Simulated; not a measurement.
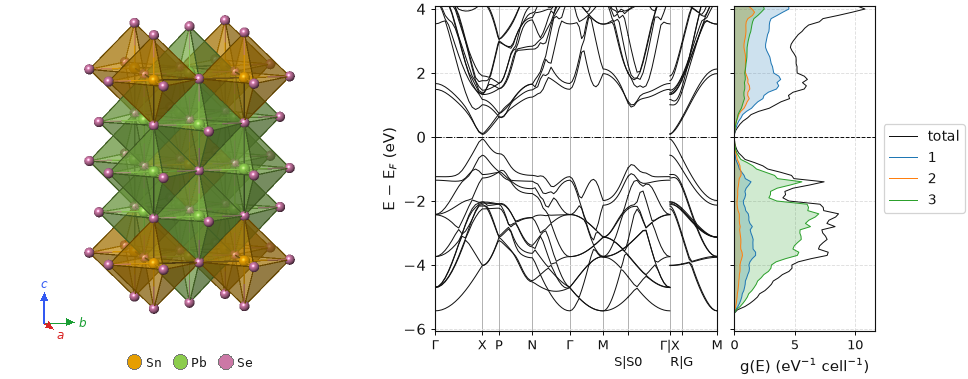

Band structure and density of states, beside the structure. Energies are counted from the Fermi level. The partial curves are projected on Löwdin-orthogonalised atomic shells.

The material is SnPb3Se4, space group I4/mmm (No. 139), 8 atoms in the cell.

DFT r2SCAN, scalar-relativistic, plane waves, PAW, no spin polarisation, 10×10×10 k mesh, 500 eV cutoff, Gaussian smearing of 0.1 eV.

Question: The numbered curves are projections. Which is which? The candidates: Pb, Se, Sn.

Answer: 1 is Pb; 2 is Sn; 3 is Se.

Question: Metal, semiconductor or insulator, and what is the gap?

Answer: The material is gapped. The gap along this path is 0.14 eV and direct: both edges lie at X. It is not wide against the smearing used.

The structure is an invented one, so it need not be a known or stable phase. Spin-orbit coupling is left out, which matters for Pb.

The r2SCAN single point behind this (8 atoms in its input) took 6.4 min of wall time on one thread of Intel Xeon 6975P-C (Granite Rapids), with a peak memory of 2.2 GiB. The host was shared, and the program was a development build.
